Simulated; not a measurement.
## What CdS (Fm-3m) distorts into

Aim: this structure of CdS (Fm-3m) is to be tested for unstable modes, and one is followed downhill.

Calculated with an electronic-structure code; DFT LDA, scalar-relativistic, plane waves, PAW; PAW set soft_1.

## Step 1: The starting structure

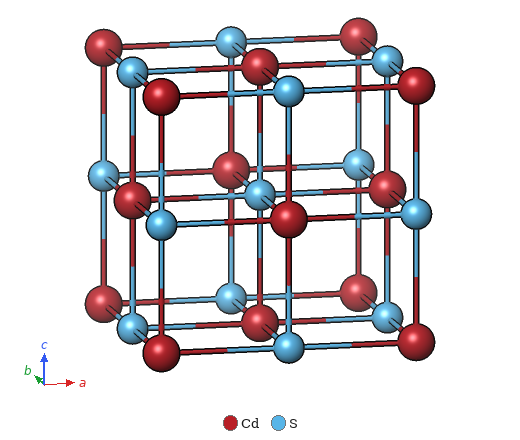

The cell as given, slightly off an axis (cadmium red, sulfur blue). This picture shows the conventional cell, with its axes. Some periodic images of atoms are drawn too.

## Step 2: The dispersion

The cell comes from relaxations at this level that are not shown. Stability and thermal properties need the whole zone. Linear response on a 4×4×4 q mesh gives force constants as far as a supercell of that size would.

Contents of input.yaml:

```yaml
crystal:
  lattice:
    - [0.0, 2.6698506594, 2.6698506594]
    - [2.6698506594, 0.0, 2.6698506594]
    - [2.6698506594, 2.6698506594, 0.0]
  atoms:
    - { symbol: Cd, position: [0.0, 0.0, 0.0] }
    - { symbol: S, position: [0.5, 0.5, 0.5] }
kpoints:
  mp_grid: { grid: [16, 16, 16] }
hamiltonian:
  xc: lda
  pseudopotentials: { kind: paw, paw: { folder: soft_1 }, xc_functional: pbe }
scf:
  occupations: { method: methfessel_paxton, width: 0.2 }
output:
  eigenvalues: true
phonons:
  method: dfpt
  qmesh: [4, 4, 4]
  temperatures: { t_max: 1000, t_step: 50 }
  qpath:
    path:
      - [[0.0, 0.0, 0.0], [0.5, 0.0, 0.5], [0.625, 0.25, 0.625]]
      - [[0.375, 0.375, 0.75], [0.0, 0.0, 0.0], [0.5, 0.5, 0.5], [0.5, 0.25, 0.75], [0.5, 0.0, 0.5]]
    npoints: 10
```

Launch:

```
$ dft run input.yaml --threads 4 --pin off --max-ram 10240MiB --backend cpu --events-out ev --progress --plain --runs-dir out
```

Numbers of over 12 decimals in the logs are rounded to 6 here.

The log of the run:

```text
Engine: dft, aarch64-unknown-linux-gnu
Pseudopotentials: kind: paw
Pseudopotential: Cd, paw, valence charge 20, recommended cutoff 420 eV (normal), soft_1/Cd.paw
Pseudopotential: S, paw, valence charge 6, recommended cutoff 420 eV (normal), soft_1/S.paw
Functional definition: SPW92
  exchange = slater_x
  correlation = pw_c
Crystal: 2 atoms, lattice volume = 38.062 Å³
Basis set: ecut = 420 eV, 725 PW (Γ), exchange–correlation on 54×54×54 points (8 copies of the dense FFT grid, shifted against one another)
Bands: 17, of which v1, the nominal top of the filled ones, is band 13 counted from 1 (12 counted from 0)
Symmetry: 48 space group operations
k-points: 145 of 4096
Non-local potential: Cd, projectors of the file, l = 0: 3, l = 1: 2, l = 2: 2, l = 3: 1
Non-local potential: S, projectors of the file, l = 0: 2, l = 1: 2, l = 2: 1
PAW form: soft (Blöchl's): semilocal exchange-correlation on the pseudo side does not see the compensation charge
PAW frozen core: Cd, regenerated for the run's functional, and the local potential with it (the file was generated under x = pbe(κ = 0.804, μ = 0.219515), c = pbe(β = 0.066725))
PAW frozen core: S, regenerated for the run's functional, and the local potential with it (the file was generated under x = pbe(κ = 0.804, μ = 0.219515), c = pbe(β = 0.066725))
PAW one-centre angular grid: Cd, 590 points (default); XC on 64 Gauss nodes
PAW one-centre angular grid: S, 110 points (default); XC on 64 Gauss nodes
Initial density: superposition of atomic densities (chi_scale 0.1, normalization cell, long waves kept (reshape's long-wave potential 0.00 eV rms))
Initial wavefunctions: pseudopotential atomic-orbital guess
Functional: x = slater, c = lda
SCF iter   1: F=—  HF=-8988.607499 eV  |F-HF|=—  |Δ(HF+E_count)|=         —  Δρ=2.45e-2  dr2=1.71e-1  ethr=3.10e-3  ⟨swp⟩=6.3  Hψ=12601  notcnv=0
preconditioner: auto → none  [insulator: Δε(μ)=0.223 eV  Ē_g=12.801 eV  σ=0.200 eV  W_gap=0.78  n_scr=14 (ndim 8)  ℏωp=25.5 eV  f_vac=0.000  D(μ)=0.16/eV (n_scr^D=0)  ε∞_Penn≈5.0]
SCF iter   2: F=—  HF=-8988.558287 eV  |F-HF|=—  |Δ(HF+E_count)|=   4.92e-2  S|Δr|=    0.00e0  Δρ=9.67e-3  dr2=1.54e-2  ethr=6.57e-4  ⟨swp⟩=2.7  Hψ=5000  notcnv=0
SCF iter   3: F=—  HF=-8988.557219 eV  |F-HF|=—  |Δ(HF+E_count)|=   1.07e-3  S|Δr|=    0.00e0  Δρ=3.85e-3  dr2=2.44e-3  ethr=5.93e-5  ⟨swp⟩=1.1  Hψ=2475  notcnv=0
SCF iter   4: F=—  HF=-8988.557152 eV  |F-HF|=—  |Δ(HF+E_count)|=   6.71e-5  S|Δr|=    0.00e0  Δρ=2.07e-4  dr2=1.51e-5  ethr=9.37e-6  ⟨swp⟩=1.5  Hψ=2560  notcnv=0
SCF iter   5: F=—  HF=-8988.557127 eV  |F-HF|=—  |Δ(HF+E_count)|=   2.51e-5  S|Δr|=    0.00e0  Δρ=1.24e-4  dr2=4.23e-6  ethr=5.80e-8  ⟨swp⟩=3.1  Hψ=5265  notcnv=0
SCF iter   6: F=—  HF=-8988.557128 eV  |F-HF|=—  |Δ(HF+E_count)|=   2.89e-7  S|Δr|=    0.00e0  Δρ=5.29e-5  dr2=7.36e-7  ethr=1.63e-8  ⟨swp⟩=2.1  Hψ=3643  notcnv=0
SCF iter   7: F=—  HF=-8988.557133 eV  |F-HF|=—  |Δ(HF+E_count)|=   5.09e-6  S|Δr|=    0.00e0  Δρ=1.28e-5  dr2=4.25e-8  ethr=2.83e-9  ⟨swp⟩=2.4  Hψ=3992  notcnv=0
SCF iter   8: F=—  HF=-8988.557133 eV  |F-HF|=—  |Δ(HF+E_count)|=   1.10e-8  S|Δr|=    0.00e0  Δρ=1.43e-6  dr2=5.02e-10  ethr=1.63e-10  ⟨swp⟩=2.0  Hψ=3638  notcnv=0
SCF iter   9: F=-8988.557133 eV  HF=-8988.557133 eV  |F-HF|=3.64e-12  |Δ(HF+E_count)|=  1.47e-10  S|Δr|=    0.00e0  Δρ=9.89e-8  dr2=2.85e-12  ethr=1.00e-12  ⟨swp⟩=5.1  Hψ=13052  notcnv=0
SCF 1 converged in 9 iterations: F = -8988.557133 eV  dr2 = 2.85e-12
  greatest PAW one-centre occupation: 1.001 electrons in one spin orbital (limit 2), on the Cd atom at site 0 (counted from 0), in its partial waves of l = 0
Initial density: read from a saved state, or passed on in memory by an earlier SCF of this step, an earlier step, the calling program or the single point that the run made first
iter 1 solved again at ethr=2.73e-8 eV; its pass at ethr=3.10e-3 eV (dr2=7.10e-6 eV) is discarded
SCF iter   1: F=—  HF=-8988.557128 eV  |F-HF|=—  |Δ(HF+E_count)|=         —  Δρ=4.06e-7  dr2=2.88e-11  ethr=2.73e-8  ⟨swp⟩=4.4  Hψ=20886  notcnv=0
eigensolver tolerance schedule: the retry pair's looser diagonalisation over-reported the residual by 246149.75 of it (diagonalisation noise at an unbounded share of the residual, at the tolerance the schedule requests for it); recorded, not acted on — ethr = c·dr2/N_el stays at c = 1.0e-1
preconditioner: auto → none  [insulator: Δε(μ)=0.162 eV  Ē_g=12.706 eV  σ=0.200 eV  W_gap=0.63  n_scr=14 (ndim 8)  ℏωp=25.5 eV  f_vac=0.000  D(μ)=0.20/eV (n_scr^D=0)  ε∞_Penn≈5.0]
SCF iter   2: F=—  HF=-8988.557133 eV  |F-HF|=—  |Δ(HF+E_count)|=   4.98e-6  S|Δr|=    0.00e0  Δρ=4.51e-7  dr2=4.98e-11  ethr=1.00e-12  ⟨swp⟩=4.0  Hψ=6096  notcnv=0
SCF iter   3: F=—  HF=-8988.557133 eV  |F-HF|=—  |Δ(HF+E_count)|=  1.46e-11  S|Δr|=    0.00e0  Δρ=2.25e-7  dr2=1.04e-11  ethr=1.00e-12  ⟨swp⟩=1.0  Hψ=2465  notcnv=0
SCF iter   4: F=-8988.557133 eV  HF=-8988.557133 eV  |F-HF|=5.46e-12  |Δ(HF+E_count)|=  1.82e-12  S|Δr|=    0.00e0  Δρ=1.42e-7  dr2=4.02e-12  ethr=1.00e-12  ⟨swp⟩=2.4  Hψ=5333  notcnv=0
SCF 2 converged in 4 iterations: F = -8988.557133 eV  dr2 = 4.02e-12
phonons: the bands overlap, so this run is a metal and interpolates without the dipole-dipole term. If the crystal is really an insulator or semiconductor, its LO-TO splitting is missing
NSCF: frozen V_eff on 145 k-points
NSCF: frozen V_eff on 349 k-points
DFPT response loops at q = (0, 0, 0) (fractional): preconditioner auto → Kerker (q_TF=auto, 2.560 Å⁻¹) (partly filled bands, converged f_vac=0.000); β = 1.00, the filter's whole step (`scf.mixing.beta` (0.50) is not read by the response loops under this deck's `scf.mixing.preconditioner`; to damp them name `kerker` or `kerker_dos`, under which they read `scf.mixing.beta`, and type it under 1.00, their step now; both keys bind the ground state too); Broyden in place of MSR1
NSCF: frozen V_eff on 4352 k-points
DFPT response loops at q = (0, 0, 0.25) (fractional): mixed as the last ones told, above
NSCF: frozen V_eff on 2196 k-points
DFPT response loops at q = (0, 0, -0.5) (fractional): mixed as the last ones told, above
NSCF: frozen V_eff on 2320 k-points
DFPT response loops at q = (0, 0.25, 0.25) (fractional): mixed as the last ones told, above
NSCF: frozen V_eff on 8192 k-points
DFPT response loops at q = (0, 0.25, -0.5) (fractional): mixed as the last ones told, above
NSCF: frozen V_eff on 4352 k-points
DFPT response loops at q = (0, 0.25, -0.25) (fractional): mixed as the last ones told, above
NSCF: frozen V_eff on 1242 k-points
DFPT response loops at q = (0, -0.5, -0.5) (fractional): mixed as the last ones told, above
NSCF: frozen V_eff on 2320 k-points
DFPT response loops at q = (0.25, -0.5, -0.25) (fractional): mixed as the last ones told, above
SCF converged after 9 iterations
Stability not checked: this state was not tested for a lower state beside it, because cold or Methfessel-Paxton smearing, or corrected tetrahedra, fill the levels in a way that the test cannot read (fill_not_monotonic; see scf.lower_state_search)
Free energy (F): -8988.557133 eV
Harris-Foulkes:  -8988.557133 eV  (|F-HF|=3.64e-12)
Internal energy: -8988.559394 eV  (E = F + TS)
E sigma→0 (E₀):  -8988.557698 eV
Entropy (-TS):   0.002261 eV (1.131 meV/atom)
Fermi energy:    10.783940 eV
--- Per-component energies (eV) ---
  E_band       = -418.461444
  E_kinetic    = 548.126797
  E_local      = -3455.558179  (includes V_loc(G=0)·N_el)
  E_nonlocal   = 163.733551
  E_hartree    = 1587.287739
  E_xc         = -244.541917
  E_vxc        = -279.932900  (∫ρ·V_xc dr)
  E_paw        = -4540.518601  (= ΣΔE_a)
  E_vpaw       = -569.406552  (= ΣTr[D̂ρ^β])
  E_aug_tail   = 0.000274  (compensation charges beyond the density's cutoff)
  E_ewald      = -3048.008825
  E_core_change = 0.919767  (= ΣΔE_core)
  E_smearing   = 0.002261  (= −TS)
  E_closure    = 0.000000  (closes the sum)
  Σ components = -8988.557133   (vs F -8988.557133, Δ=0.00e0)
--- Band table (eV; the first three rows and the last of 145) ---
  k-point 0: bands = [... 9 lower, 2.8670, 9.7502, 9.7502, 9.7502, 11.6997, 19.8095, 19.8095, 19.8095]
  k-point 1: bands = [... 9 lower, 2.8761, 9.3399, 9.7825, 9.7825, 12.1061, 19.3277, 19.7807, 19.7807]
  k-point 2: bands = [... 9 lower, 2.9034, 8.5554, 9.8754, 9.8754, 12.8650, 18.5326, 19.4980, 19.4980]
  k-point 144: bands = [... 9 lower, 3.8298, 7.0433, 7.0433, 7.4388, 14.1876, 17.3348, 18.2425, 18.2425]
--- Phonons (Γ-DFPT): 2 representative perturbations + reference (Σ response iterations 6) ---
  ASR residual: 1.005e-4 → 0.000e0 eV/Å²; symmetrization residual: 6.873e-7 eV/Å²
  ASR residual per site (eV/Å²): 3.26e-5 1.01e-4
  Γ frequencies (cm⁻¹): 0.00 0.00 0.00 151.82 151.82 151.82
--- Phonons (arbitrary-q DFPT): 8 irreducible q on the 4×4×4 mesh ---
  q = [0.0000, 0.0000, 0.0000] (star 1, of the zone-centre solve; hermiticity 6.50e-7, symmetrization 6.58e-12): -0.00 -0.00 0.00 151.82 151.82 151.82
  q = [0.0000, 0.0000, 0.2500] (star 8, 2 solved perturbations on 2176 of 4096 k-point pairs; hermiticity 8.88e-7, symmetrization 2.49e-12): 62.20 62.20 113.43 132.51 132.51 272.37
  q = [0.0000, 0.0000, -0.5000] (star 4, 2 solved perturbations on 1098 of 4096 k-point pairs; hermiticity 9.67e-14, symmetrization 3.20e-12): -71.71 -71.71 94.33 94.33 157.75 277.80
  q = [0.0000, 0.2500, 0.2500] (star 6, 4 solved perturbations in 3616 linear systems a pass and spin channel, the states on 1160 of 4096 k-point pairs; hermiticity 7.97e-7, symmetrization 7.93e-13): 48.94 48.94 115.60 186.54 186.54 244.24
  q = [0.0000, 0.2500, -0.5000] (star 24, 4 solved perturbations in 12544 linear systems a pass and spin channel, the states on 4096 of 4096 k-point pairs; hermiticity 2.42e-6, symmetrization 1.07e-12): 73.87 86.78 117.04 163.62 196.66 266.45
  q = [0.0000, 0.2500, -0.2500] (star 12, 4 solved perturbations in 6672 linear systems a pass and spin channel, the states on 2176 of 4096 k-point pairs; hermiticity 2.24e-6, symmetrization 1.10e-12): 37.37 69.53 93.72 132.82 221.23 259.77
  q = [0.0000, -0.5000, -0.5000] (star 3, 4 solved perturbations in 1940 linear systems a pass and spin channel, the states on 621 of 4096 k-point pairs; hermiticity 1.71e-6, symmetrization 9.34e-13): 56.15 56.15 85.92 208.48 208.48 263.32
  q = [0.2500, -0.5000, -0.2500] (star 6, 4 solved perturbations in 3498 linear systems a pass and spin channel, the states on 1160 of 4096 k-point pairs; hermiticity 2.18e-6, symmetrization 1.75e-12): 77.23 77.23 109.96 210.75 240.72 240.72
  sum rule: each row above includes the acoustic sum rule's correction from the zone centre's row sums; it moved no ω² by more than (0.92 cm⁻¹)²
  mesh force constants: q→R imaginary residual 4.71e-18; ASR residual 1.005e-4 → 0.000e0 eV/Å²; symmetrization residual 3.553e-15 eV/Å²
  interpolated dispersion: 62 rows × 6 modes
  density of states and harmonic sums: on the 20×20×20 q-mesh, interpolated from the force constants of a 4×4×4 supercell (no non-analytic term)
  largest difference from the sums on the solved wave vectors: F 2.47e-2 eV, S 3.54e-5 and C_V 1.10e-5 eV/K
  zero-point energy: 0.052696 eV/cell   skipped modes (ω ≤ 0): 22, of them read as no rigid motion or as one in doubt: 19 (4.700e-2 modes/cell left out, lowest -71.71 cm⁻¹)   left out of the sums: 7.90e-3 of the cell's modes: C_V's classical limit lies that fraction below 3 k_B per atom; for a crystal, a wire or a layer, F and S can be off by more, and a phonons.interpolated_qmesh denser along its periods is the remedy for the sampling
```

Elapsed: 7.3 min, on 4 threads of Arm Neoverse V2, shared host; peak memory 5.3 GiB; 28 min of CPU time.

This step gave:

```yaml
volume_per_atom: 19.03 Å³
gap_on_the_k_mesh: 0 eV
sum_rule_residual_before_enforcement: 1.01e-4 eV/Å²
lowest_frequency_on_the_path: -71.71 cm⁻¹
point_group: m-3m
highest_frequency_on_the_path_or_at_a_solved_wavevector: 286.4 cm⁻¹
highest_optical_mode_at_the_zone_centre_no_lo_to_term: 151.8 cm⁻¹
lowest_optical_zone_centre_mode: 151.8 cm⁻¹
lowest_mode_on_the_q_mesh_acoustic_modes_at_gamma_apart: -71.71 cm⁻¹
```

Frequencies (cm⁻¹) solved at each irreducible wavevector; negative means imaginary. Frequencies by wavevector, by row:

```csv
q in reciprocal lattice units,star,mode 1,mode 2,mode 3,mode 4,mode 5,mode 6
0 0 0,1,0,0,0,151.8,151.8,151.8
0 0 0.25,8,62.2,62.2,113.4,132.5,132.5,272.4
0 0 -0.5,4,-71.7,-71.7,94.3,94.3,157.8,277.8
0 0.25 0.25,6,48.9,48.9,115.6,186.5,186.5,244.2
0 0.25 -0.5,24,73.9,86.8,117,163.6,196.7,266.4
0 0.25 -0.25,12,37.4,69.5,93.7,132.8,221.2,259.8
0 -0.5 -0.5,3,56.1,56.1,85.9,208.5,208.5,263.3
0.25 -0.5 -0.25,6,77.2,77.2,110,210.8,240.7,240.7
```

Interpolated from a 4×4×4 q mesh. Phonon branches along the path, in cm⁻¹:

```
    point  branch 1  branch 2  branch 3  branch 4  branch 5  branch 6
        Γ         0         0         0       152       152       152
        X        56        56        86       208       208       263
        U        77        80       102       175       244       252
jump to K        77        80       102       175       244       252
        Γ         0         0         0       152       152       152
        L       -72       -72        94        94       158       278
        W        77        77       110       211       241       241
        X        56        56        86       208       208       263
```

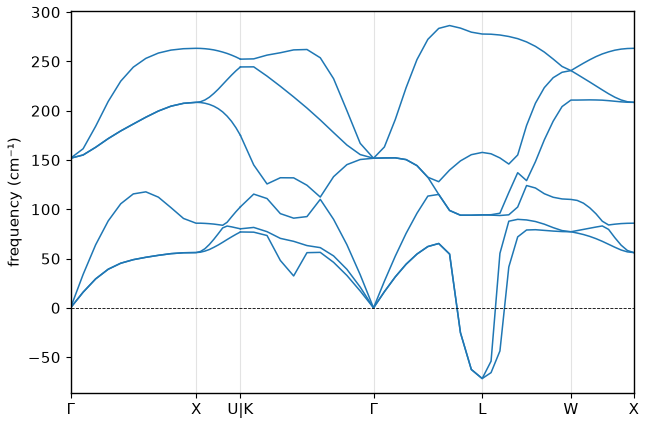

Phonon branches along the path.

Symmetry leaves 8 wavevectors to solve. The lowest mode among them, the acoustic zeros apart, lies at q = (0, 0, -0.5) and is imaginary, 71.7i cm⁻¹, so the energy falls along it.

## Step 3: The mode frozen in, largest atomic shift 0 Å

The mode followed lies at q = (0, 0, -0.5) with frequency 71.7i cm⁻¹ and is 2-fold degenerate, the softest among the wavevectors solved. At small amplitude the distorted cell has space group no. 2 by a symmetry search on the positions. The undistorted cell that holds it gives the zero of energy on the same k mesh.

System of this step: CdS. The structure is cubic, space group Fm-3m (No. 225). Conventional cell: a = 5.340 Å, b = 5.340 Å, c = 5.340 Å, α = 90.00°, β = 90.00°, γ = 90.00°. Nearest to Cd lie 6 S at 2.67 Å. Nearest to S lie 6 Cd at 2.67 Å. Farther neighbours and most contacts between anions are not listed.

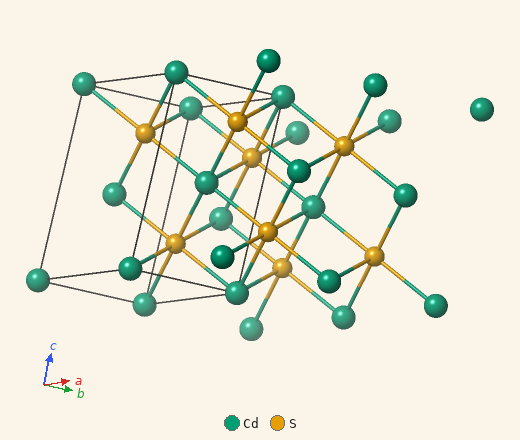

The cell of this step (cadmium teal, sulfur orange). Bonds to atoms that aren't drawn are left out. 2×2×1 cells are drawn. Some periodic images of atoms are drawn too.

input.yaml, the sections that differ from step 2:

```yaml
crystal:
  lattice:
    - [0.0, 2.6698506594, 2.6698506594]
    - [-2.6698506594, 2.6698506594, 0.0]
    - [-2.6698506594, -2.6698506594, 5.3397013187]
  atoms:
    - { symbol: Cd, position: [0.0, 1.0, 1.0] }
    - { symbol: Cd, position: [0.0, 0.5, 0.5] }
    - { symbol: S, position: [0.5, 0.25, 0.75] }
    - { symbol: S, position: [0.5, 0.75, 0.25] }
kpoints:
  mp_grid: { grid: [15, 15, 15] }
output:
  forces: true
  stress: true
  eigenvalues: true
# hamiltonian, scf: as in step 2
# phonons: removed
```

The log of the run:

```text
[...]
Crystal: 4 atoms, lattice volume = 76.124 Å³
Basis set: ecut = 420 eV, 1479 PW (Γ)
Bands: 32, of which v1, the nominal top of the filled ones, is band 26 counted from 1 (25 counted from 0)
Symmetry: 24 space group operations
[...]
k-points: 344 of 3375
[...]
k-point 0: bands = [... 22 lower, 9.7496, 9.7501, 10.7054, 10.7054, 11.6996, 13.9096, 16.3135, 16.3135, ... 2 higher]
  k-point 1: bands = [... 22 lower, 9.7588, 9.7588, 10.6929, 10.6929, 11.8319, 13.9263, 16.3480, 16.3480, ... 2 higher]
  k-point 2: bands = [... 22 lower, 9.7863, 9.7863, 10.6562, 10.6562, 12.1521, 13.9738, 16.4500, 16.4500, ... 2 higher]
  k-point 343: bands = [... 22 lower, 7.2949, 7.5262, 9.1349, 9.3627, 13.7003, 13.9763, 16.6477, 16.9334, ... 2 higher]
[key lines of the parts left out:]
SCF converged after 7 iterations
Free energy (F): -17977.114238 eV
Fermi energy:    10.779212 eV
P = ⅓ Tr σ = 0.0080 GPa (0.080 kbar)
```

Elapsed: 8.1 s, on 4 threads; peak memory 0.77 GiB; 31 s of CPU time.

Numbers from this step:

```
pressure                         : 0.008024 GPa
energy from the undistorted cell : 0 meV/atom
```

The run ends at a pressure of 0.01 GPa.

## Step 4: The mode frozen in, largest atomic shift 0.04 Å

The atoms are moved along the unstable eigenvector, the largest shift by 0.04 Å, with the cell fixed.

input.yaml: that of step 3 with these lines changed.

```diff
@@ -8,4 +8,4 @@
     - { symbol: Cd, position: [0.0, 0.5, 0.5] }
-    - { symbol: S, position: [0.5, 0.25, 0.75] }
-    - { symbol: S, position: [0.5, 0.75, 0.25] }
+    - { symbol: S, position: [0.5022947435, 0.2592585134, 0.75] }
+    - { symbol: S, position: [0.4977052565, 0.7407414866, 0.25] }
 kpoints:
```

The log of the run:

```text
[...]
Crystal: 4 atoms, lattice volume = 76.124 Å³
Basis set: ecut = 420 eV, 1479 PW (Γ)
Bands: 32, of which v1, the nominal top of the filled ones, is band 26 counted from 1 (25 counted from 0)
Symmetry: 2 space group operations
[...]
k-points: 1688 of 3375
[...]
k-point 0: bands = [... 22 lower, 9.7460, 9.7525, 10.7045, 10.7060, 11.7032, 13.9112, 16.3186, 16.3226, ... 1 higher]
  k-point 1: bands = [... 22 lower, 9.7550, 9.7557, 10.6925, 10.6937, 11.8350, 13.9278, 16.3528, 16.3567, ... 1 higher]
  k-point 2: bands = [... 22 lower, 9.7820, 9.7826, 10.6570, 10.6577, 12.1544, 13.9751, 16.4543, 16.4579, ... 1 higher]
  k-point 1687: bands = [... 22 lower, 7.9933, 8.2063, 10.3311, 10.6085, 11.0424, 14.2010, 15.9132, 16.4576, ... 1 higher]
[key lines of the parts left out:]
SCF converged after 7 iterations
Free energy (F): -17977.114901 eV
Fermi energy:    10.783709 eV
P = ⅓ Tr σ = 0.0632 GPa (0.632 kbar)
```

Run time: 37 s. Hardware: 4 threads; peak memory 2.5 GiB.

This step gave:

```yaml
pressure: 0.06318 GPa
gap_on_the_k_mesh: 0.1389 eV
energy_from_the_undistorted_cell: -0.199 meV/atom
```

The energy, extrapolated to zero smearing, is -0.20 meV/atom against the undistorted cell.

The run ends at a pressure of 0.06 GPa, with forces up to 0.011 eV/Å.

## Step 5: Energy along the mode, all amplitudes (two of the runs are shown above)

An imaginary frequency means negative curvature, so the energy should fall and then rise again as anharmonic terms take over.

This step gave:

```
depth at the lowest point sampled  : 0.199 meV/atom
largest atomic shift at that point : 0.04 Å
```

Energy from the parent against largest atomic shift:

```
largest atomic shift (Å)  energy from the parent (meV/atom)
                  0.0000                                  0
                  0.0400                             -0.199
                  0.0800                             -0.138
                  0.1400                               2.26
                  0.2200                               12.2
```

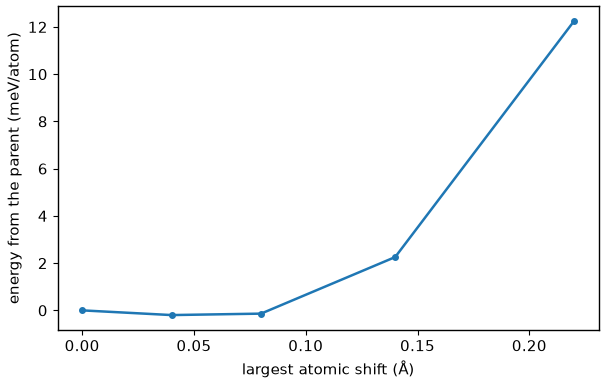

Energy from the parent, plotted against largest atomic shift.

Displacement at unit largest shift by atom:

| atom | x (Å) | y (Å) | z (Å) | size |
| --- | --- | --- | --- | --- |
| Cd1 | 0.000 | 0.000 | 0.000 | 0.000 |
| Cd2 | 0.000 | 0.000 | 0.000 | 0.000 |
| S3 | -0.618 | 0.771 | 0.153 | 1.000 |
| S4 | 0.618 | -0.771 | -0.153 | 1.000 |

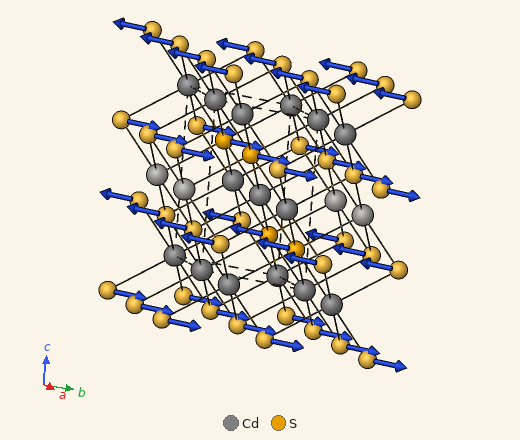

Displacement at unit largest shift as arrows, the longest 1.000 Å. 2×1×1 cells are drawn. Some periodic images of atoms are drawn too.

The lowest of the steps tried is at 0.04 Å, 0.199 meV/atom below the parent; the bottom of the well need not coincide with a step.

(Continued in part 2 of 3.)

[Logs are printed without paths, hosts, clocks, repeated set-up lines and the standing remarks that a program may print on its own settings, such as how far it seeks lower states.]

[Hosts, paths, dates, database ids (printed as entryN), source tags and the programs' standing remarks are cut or masked in the printed files.]
